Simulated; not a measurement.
# AlP: from ε₂ to the dielectric constant ε∞

AlP (space group F4̄3m, No. 216); a = 5.451 Å. The response was computed with PBE, for independent particles, on a mesh of 12 × 12 × 12 k-points, with Gaussian lines of 0.25 eV full width.

By the Kramers–Kronig relation, ε₂ at all energies fixes ε₁ at zero, which with the ions held still is ε∞.

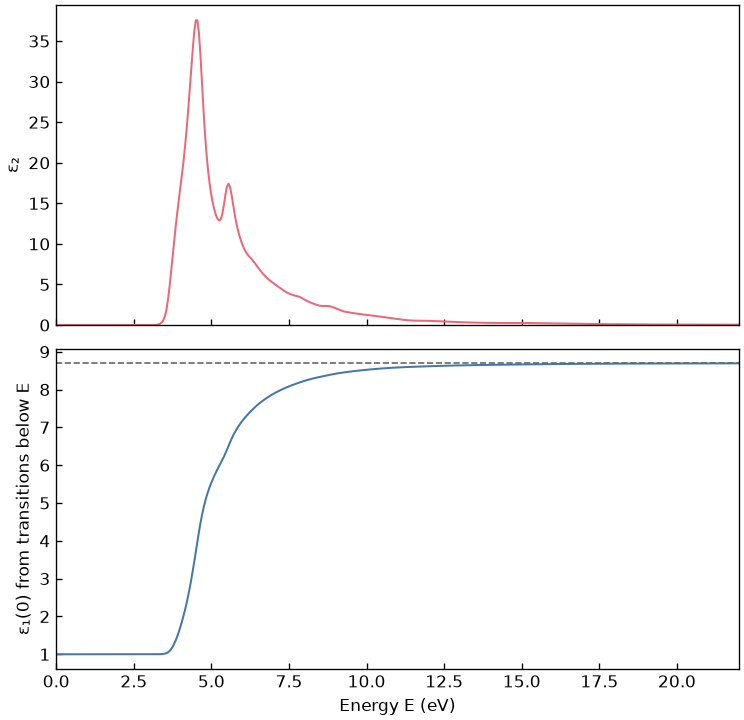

The lower curve adds up the transitions by ε₁(0) = 1 + (2/π) ∫ ε₂(E)/E dE, from zero to the energy on the axis. The dashed line marks where the run's own curve of ε₁ starts, 8.71. Half of what exceeds 1 is reached at 4.7 eV; transitions above 8 eV add 0.48. The integral ends at 8.69, within one per cent of that line. Weighted with E instead of 1/E, the same integral counts electrons: up to 22 eV it comes to 6.9 electrons for each AlP.

Without local fields ε∞ as a rule comes out larger than with them. The attraction between electron and hole is left out; it would move strength to lower energies. PBE as a rule gives too small a gap, and with it too large a dielectric constant.

Run time: 4.9 s on 4 threads of Arm Neoverse V1, shared host (SCF and optical response, PBE, AlP, 2 atoms, k-mesh 7×7×7, cutoff 420 eV, dense mesh 12×12×12).
